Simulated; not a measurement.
# The band structure of GeS₂

Three layers of GeS₂, a = 3.472 Å in the plane. The plot shows bands computed with r²SCAN and spin–orbit coupling (a plane-wave cutoff of 500 eV and 8 × 8 × 1 k-points). Zero is the top of the valence band.

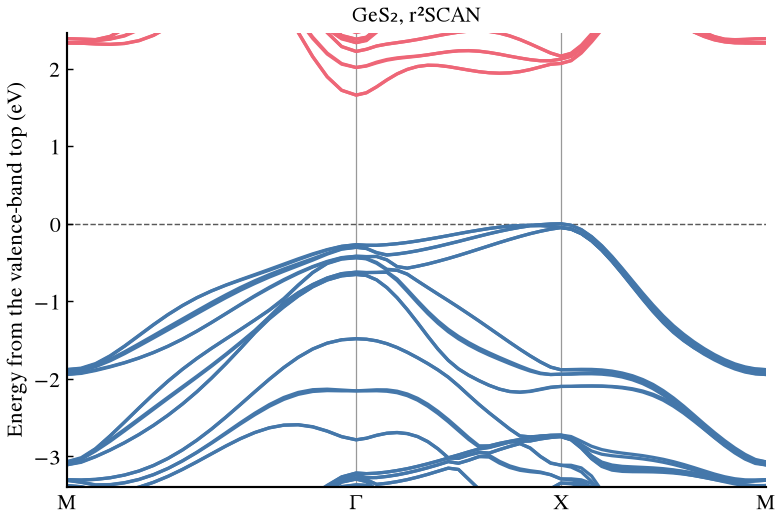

## Read from the plot

1. Where on the path is the highest filled state?
2. Where is the bottom of the conduction band?
3. Is the gap on this path direct, and how large is it?

## Answers

1. At X.
2. At Γ.
3. Indirect, 1.66 eV; the smallest vertical gap is 1.93 eV.

Cost of the run (SCF and bands, r2SCAN, spin-orbit, GeS2, 9 atoms, k-mesh 8×8×1, cutoff 500 eV): 6.8 min of wall time on 4 threads of Arm Neoverse V2, shared host.
